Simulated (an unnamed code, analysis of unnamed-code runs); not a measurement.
**Formation energy and levels of the substitutional impurity In_Mg in MgO (Fm-3m)**

Charge states of In_Mg in MgO (Fm-3m), set against the band edges. Model: a cell of 64 host atoms with 1 Mg taken out and 1 In put in.

Main program and level: unnamed code; place-levels on PBEsol runs: charge-transition levels and formation energies with image-charge correction and potential alignment at the atomic sites.

**What experiment says.**

“Electronic structure of alkaline earth and post-transition metal oxides” (2009, arxiv:0908.1581) quotes from earlier work for MgO, rocksalt (bulk crystal): band gap (literature experimental gap) 7.83 eV [Literature value based on experiment; other listed experimental values range from 7.7 to …].

## Step 1: Starting point

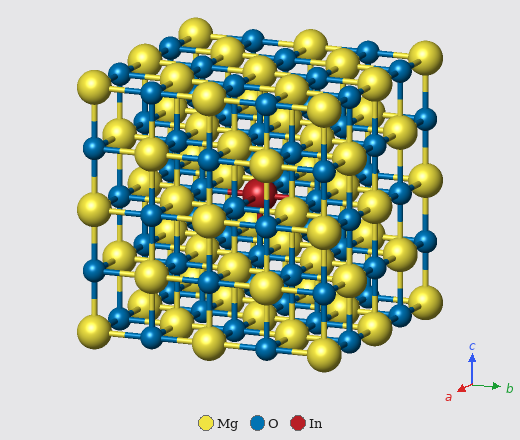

Start, viewed slightly off an axis; magnesium yellow, oxygen blue, indium red. Some periodic images of atoms are drawn too.

The cell holds 64 atoms: 31 Mg, 32 O and 1 In. Its edges and angles: a = 8.429 Å, b = 8.429 Å, c = 8.429 Å, α = 90.0°, β = 90.0°, γ = 90.0°. It derives from MgO (space group Fm-3m). Nearest the centre at fractional (0.500, 0.500, 0.500): In57 at 0.00 Å, O31 at 2.11 Å, O46 at 2.11 Å, O53 at 2.11 Å, O63 at 2.11 Å, O62 at 2.11 Å, O61 at 2.11 Å, Mg12 at 2.98 Å.

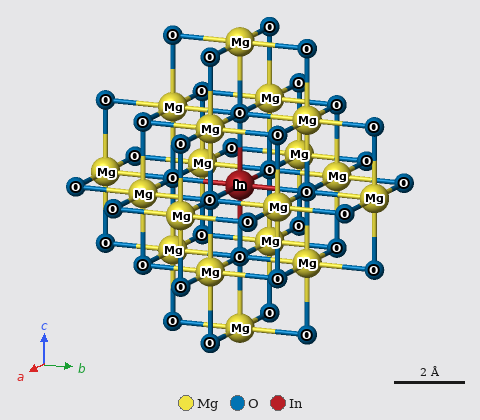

The atoms within 5 Å of the centre.

Screening for the image-charge correction: ε∞ = 3.25, ε0 = 10.37, from a response run on this crystal (DFPT, PBEsol) at that run's own cell.

The cell's shortest repeat is 8.4 Å.

## Step 2: The runs of each charge state

Levels follow from differences of total energies between charge states, each relaxed by itself.

Each atom starts 0.05 Å or so off its site in a random direction: a symmetric start keeps its symmetry, and would miss off-centre moves and Jahn–Teller distortions. Forces are taken at the zone centre alone. The cell holds 1 electron more than the neutral one, with a uniform background that keeps it neutral on the whole.

The sampling was tested on the host first: at the k-points planned (1x1x1 Gamma-centred) its energy lies 0.010 eV an atom from the dense-mesh value, under the bound of 0.02 eV set for this test; that bounds the host's error, not the defect's.

One of the inputs; charge, spin and start change from state to state.

qm1.relax_smeared/input.yaml

```yaml
crystal:
  lattice:
    - [8.4288076, 0.0, 0.0]
    - [0.0, 8.4288076, 0.0]
    - [0.0, 0.0, 8.4288076]
  atoms:
    - { symbol: Mg, position: [0.0, 0.0, 0.0] }
    - { symbol: Mg, position: [0.0, 0.25, 0.25] }
[... 5 atom lines left out ...]
    - { symbol: O, position: [0.25, 0.25, 0.25] }
[... 3 atom lines left out ...]
    - { symbol: Mg, position: [0.25, 0.25, 0.5] }
[... 6 atom lines left out ...]
    - { symbol: Mg, position: [0.25, 0.5, 0.25] }
[... 7 atom lines left out ...]
    - { symbol: Mg, position: [0.25, 0.5, 0.75] }
    - { symbol: Mg, position: [0.25, 0.75, 0.5] }
[... 2 atom lines left out ...]
    - { symbol: O, position: [0.25, 0.5, 0.5] }
[... 2 atom lines left out ...]
    - { symbol: Mg, position: [0.5, 0.25, 0.25] }
[... 7 atom lines left out ...]
    - { symbol: Mg, position: [0.5, 0.25, 0.75] }
[... 1 atom line left out ...]
    - { symbol: Mg, position: [0.75, 0.25, 0.5] }
[... 1 atom line left out ...]
    - { symbol: O, position: [0.5, 0.25, 0.5] }
[... 3 atom lines left out ...]
    - { symbol: Mg, position: [0.5, 0.75, 0.25] }
    - { symbol: Mg, position: [0.75, 0.5, 0.25] }
[... 1 atom line left out ...]
    - { symbol: O, position: [0.5, 0.5, 0.25] }
[... 3 atom lines left out ...]
    - { symbol: In, position: [0.5, 0.5, 0.5] }
    - { symbol: Mg, position: [0.5, 0.75, 0.75] }
    - { symbol: Mg, position: [0.75, 0.5, 0.75] }
    - { symbol: Mg, position: [0.75, 0.75, 0.5] }
    - { symbol: O, position: [0.5, 0.5, 0.75] }
    - { symbol: O, position: [0.5, 0.75, 0.5] }
    - { symbol: O, position: [0.75, 0.5, 0.5] }
    - { symbol: O, position: [0.75, 0.75, 0.75] }
  host:
    repeats: [2, 2, 2]
    atoms:
      - { symbol: Mg, position: [0.0, 0.0, 0.0] }
      - { symbol: Mg, position: [0.0, 0.5, 0.5] }
      # ... 6 more atoms of the perfect host
total_charge: -1
basis:
  ecutwfc: 420
  xc_grid: 2
hamiltonian:
  xc: pbesol
kpoints:
  mp_grid: { grid: [1, 1, 1] }
scf:
  occupations: { method: fermi_dirac, width: 0.01 }
  max_iter: 100
output:
  forces: true
  charged_corrections:
    epsilon: 3.25
    static_epsilon: 10.37
    defect_position: [0.5, 0.5, 0.5]
relax:
  f_tol: 0.01
  max_steps: 80
  random_displacement: { amplitude: 0.05, seed: 1089 }
checkpoint:
  write: "../qm1.relax_smeared.run"
  compress: false
  write_wavefunctions: true
  write_every: 100000
```

Launch:

```
$ dft run input.yaml --threads 4 --pin off --max-ram 14131MiB --backend cpu --events-out ev --progress --plain --runs-dir out
```

The run of this state that the levels use, under PBEsol:

qm1.point/input.yaml

```yaml
crystal:
  checkpoint: "../qm1.relax_smeared.run"
  host: checkpoint
total_charge: -1
basis:
  ecutwfc: 420
  xc_grid: 2
hamiltonian:
  xc: pbesol
kpoints:
  mp_grid: { grid: [1, 1, 1] }
scf:
  occupations: { method: fermi_dirac, width: 0.01 }
  max_iter: 100
output:
  forces: true
  eigenvalues: true
  charged_corrections:
    epsilon: 3.25
    static_epsilon: 10.37
    defect_position: [0.5, 0.5, 0.5]
  eigenstates: { localisation: true }
  populations: true
  band_densities: [{ bands: [v1, v1] }, { bands: [c1, c1] }]
  write_density: true
  write_potential: true
  volumetric_format: npy
  elf: true
checkpoint:
  read: "../qm1.relax_smeared.run"
  write: "../qm1.point.run"
  compress: false
  write_wavefunctions: false
  write_every: 100000
```

Relaxations under PBEsol at the zone centre alone; times on 4 threads of Arm Neoverse V1, shared host:

```
charge  moment (μB)  occupations    outcome  steps  largest displacement against the far atoms (Å)  time
    −1            0  fermi-dirac  converged      6                                            0.15  26 s
     0            1  fermi-dirac  converged      5                                            0.08  40 s
```

Single points under PBEsol at the zone centre alone; times on 4 threads of Arm Neoverse V1, shared host:

```
charge  moment (μB)  occupations    outcome   time
    −1            0  fermi-dirac  converged  7.5 s
     0            1  fermi-dirac  converged   15 s
```

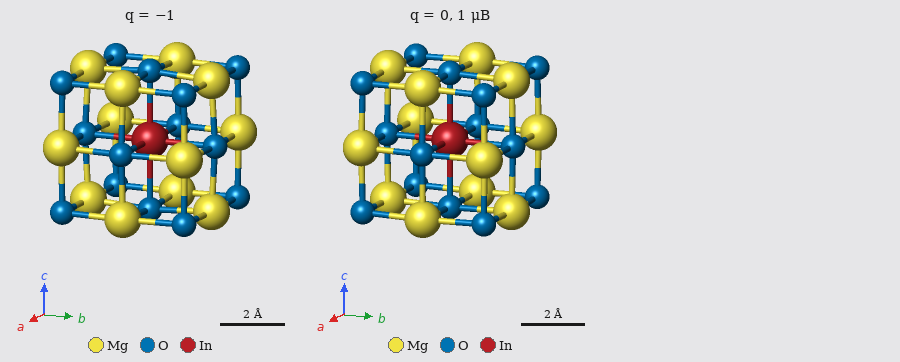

The structures near the centre after relaxation with PBEsol, by charge.

Distances (Å) from In57 to the nearest atoms after relaxation with PBEsol:

```
charge  moment (μB)      1.      2.      3.      4.      5.      6.
    −1            0  O 2.25  O 2.25  O 2.25  O 2.25  O 2.25  O 2.25
     0            1  O 2.19  O 2.19  O 2.19  O 2.19  O 2.19  O 2.19
```

## Step 3: Levels against the band edges, PBEsol

A charged cell interacts with its images and the background, and its potential has another zero than the host's. place-levels removes the first by a point-charge model, screened by the static dielectric constant since the ions have relaxed around the charge, and the second by comparing potentials at atoms far from the defect.

The host is a run of the defect-free crystal in the same cutoffs, grids and k-points, so that basis and sampling errors cancel in part in the differences. The host is run in a cell of 8 atoms on a matching mesh. Its band edges are searched through the zone by a band path, so the gap is smaller than, or equal to, that on the mesh. Chemical potentials are energies per atom of Mg (hcp) and In (body-centred tetragonal), run with the same functional and cutoff.

levels.point.yaml

```yaml
host:
  run: host.point.run
states: [qm1.point.run, q0_M1.point.run]
geometry_from:
  qm1.point.run: qm1.relax_smeared.run
  q0_M1.point.run: q0_M1.relax_smeared.run
chemical_potentials:
  Mg:
    energy: -1912.053531
    dataset: "<sha256 of the dataset>"
  In:
    energy: -5525.408991
    dataset: "<sha256 of the dataset>"
epsilon: 3.25
static_epsilon: 10.37
vertical:
  - { from: qm1.point.run, to: qm1.point_neutral.run }
```

Launch:

```
$ dft place-levels levels.point.yaml -- --threads 4 --pin off --max-ram 14131MiB
```

Numbers of over 12 decimals in the logs are rounded to 6 here.

What it wrote:

```text
[... repeated set-up lines and file paths are left out, and long positions are rounded to six places ...]
(0/-1) 4.118 eV above the valence edge, 0.489 eV under the conduction edge
formation energy of charge 0: +5.258 eV with the Fermi level at the valence edge
formation energy of charge -1: +9.376 eV with the Fermi level at the valence edge
vertical -1 to 0: no energy, since no alignment is typed
  the change from vertical[0].from (qm1.point.run) to vertical[0].to (qm1.point_neutral.run): by its spins about the atoms it stands at 0.500 0.500 0.500, with an rms radius of about 3.1 Å (1.8 1.8 1.8 Å across the planes of the cell's vectors); [...]
  edges by pbesol, gap 4.607 eV; the host is sampled to repeats of 8.43 Å
  the defect's cells are sampled to repeats of 8.43 Å, like sampling
  charge 0: +0.000 eV for its dipole among its images, +0.000 omitted
  charge -1: -82823.2249 eV with its correction of -0.169 eV, at epsilon 10.37, aligned at sites: +0.4023 eV, mean over 37 atomic sites at or beyond 4.21 Å from the defect at [0.5000, 0.5000, 0.5000], with +0.000000 for the charge's moments and without [...]
  of states[1] (q0_M1.point.run): its only k-point is the zone centre, where a defect's energies can be off by tenths of an eV or more: see "From the zone centre to a mesh" in the quickstart; stability_check_not_made
  of states[0] (qm1.point.run): it parts from the run at its places by a charge that spreads by about 1.8 Å along one vector (1.5 Å or more is wide), by the spins about the atoms, where the cell does not tell a trapped carrier from a band state. [...]
  of vertical[0].from (qm1.point.run): its only k-point is the zone centre, where a defect's energies can be off by tenths of an eV or more: see "From the zone centre to a mesh" in the quickstart; [...]
  of vertical[0].to (qm1.point_neutral.run): its only k-point is the zone centre, where a defect's energies can be off by tenths of an eV or more: see "From the zone centre to a mesh" in the quickstart
```

Elapsed: 0.26 s, on 4 threads of Arm Neoverse V1, shared host.

Levels between the charges placed, in eV above the valence top:

```
        gap (eV)  (0/−1)
PBEsol      4.61    4.12
```

Corrections by state:

```
charge  moment (μB)  image terms and alignment (eV)  band filling (eV)  ε used  over the lowest of its charge, as the program ranks them, band filling apart (eV)
     0          1.0                           0.000                  -       -                                                                              0.000
    −1          0.0                          -0.169                  -   10.37                                                                              0.000
```

The charged structures listed were also run neutral, and place-levels reads from each pair, by the potential or the spins, how wide the charge is by which they differ; that can be the carrier of either run.

```
charge  rms radius (Å)  spread where it is widest against the cell (Å)  wide from (Å)  reading
    −1             3.1                                            1.79           1.46     wide
```

The neutral runs of these pairs need not share the spin of the lowest neutral state, and very wide values only mean spread over the cell.

From the program's caveats on the states, each cut to its opening words:

- charge 0 (1 μB), −1: its only k-point is the zone centre, where a defect's energies can be off by tenths of an eV or more
- charge 0 (1 μB): flagged: stability check not made
- charge −1: it parts from the run at its places by a charge that spreads by about 1.8 Å along one vector (1.5 Å or more is wide), by the spins about the atoms, where the [...]
- charge −1: its alignment with the host at atomic sites is doubtful: the mean over the far sites moves by -0.0677 eV from their farther parts to their nearer, more than [...]

Chemical potentials of the elements' reference phases, run alike. Formation energy by charge state (elemental references; gap 4.61 eV):

```
charge  at valence top (eV)  at conduction bottom (eV)  correction included (eV)
     0                 5.26                       5.26                      0.00
    −1                 9.38                       4.77                     -0.17
```

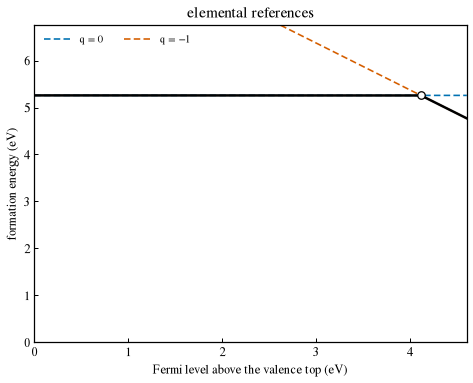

Formation energy against Fermi level; the thick line follows the lowest charge state and circles mark the transition levels.

## Step 4: A changed set-up

The levels are placed again with one choice changed, to see how much they rest on it.

levels.try0.yaml is levels.point.yaml with these lines changed:

```diff
+defect_position:
+  qm1.point.run: [0.62, 0.62, 0.62]
```

Launch:

```
$ dft place-levels levels.try0.yaml -- --threads 4 --pin off --max-ram 14131MiB
```

What it wrote:

```text
(0/-1) 4.150 eV above the valence edge, 0.457 eV under the conduction edge
formation energy of charge 0: +5.258 eV with the Fermi level at the valence edge
formation energy of charge -1: +9.408 eV with the Fermi level at the valence edge
vertical -1 to 0: no energy, since no alignment is typed
  edges by pbesol, gap 4.607 eV; the host is sampled to repeats of 8.43 Å
[... the lines on each state left out ...]
```

Run time: 0.24 s. Hardware: 4 threads of Arm Neoverse V1, shared host.

The change: the charge placed away from the defect.

Levels in eV above the valence top; the changed ones are not the defect's:

```
           gap (eV)  (0/−1)
  changed      4.61    4.15
as set up      4.61    4.12
```

The largest shift is 0.03 eV.

## Step 5: Results

| Property | Result |
| --- | --- |
| gap of the host | 4.61 eV (PBEsol) |
| level (0/minus 1) | 4.12 eV above the valence top |
| lowest of the charges placed, just above the valence top (0.02 eV) | 0 |
| lowest of the charges placed, just below the conduction bottom (0.02 eV) | −1 |
| lowest formation energy at mid-gap of the charges run, elemental references | 5.26 eV |

In words: Of the charges placed (−1 and 0), the lowest changes at 4.12 eV (0/−1) above the valence top, in a gap of 4.61 eV. Charges above 0 and below −1 were not placed, so these runs say nothing of levels that involve them. States placed: 0 at 1 μB; −1 at 0 μB. Other spin states or structures, where not listed, weren't placed. In is taken at its element; compounds, which aren't counted here, bound the chemical potentials and would shift these formation energies. The program doubts the alignment of potentials for at least one state, a sign that the cell is small. Limits: sampling at the zone centre alone can move energies of charged and open-shell states by tenths of an eV or more in cells of this size; the images are only 8.4 Å apart; PBEsol makes the gap too small and tends to spread out bound carriers; where a gas molecule sets a chemical potential or the host's formation energy, its binding is uncorrected; spin–orbit coupling, which can matter with heavy atoms, is left out.

Comparison with the measured values:

| quantity | measured | PBEsol |
| --- | --- | --- |
| band gap (least gap of the host) (eV) | 7.83 | 4.61 (-3.22 eV) |

Measured values from arxiv:0908.1581 (2009).

**Verdict.** The band gap is off by -3.22 eV: a clear miss. Local and semilocal functionals usually give gaps below the measured ones. Zero-point and thermal motion shift the measured gap.

[Logs are printed without paths, hosts, clocks, repeated set-up lines and the standing remarks that a program may print on its own settings, such as how far it seeks lower states.]

[Hosts, paths, dates, database ids (printed as entryN), source tags and the programs' standing remarks are cut or masked in the printed files.]

[Where a table of states has a column of steps, it counts the stored structures, which are thinned; the runs took as many ionic steps or more.]

[A defect's name tells the site on which it was built; relaxed atoms can leave that site.]

[For some hosts the program warned that the k-mesh of the response run may be too coarse for force constants and the static dielectric constant; such warnings are not shown here.]
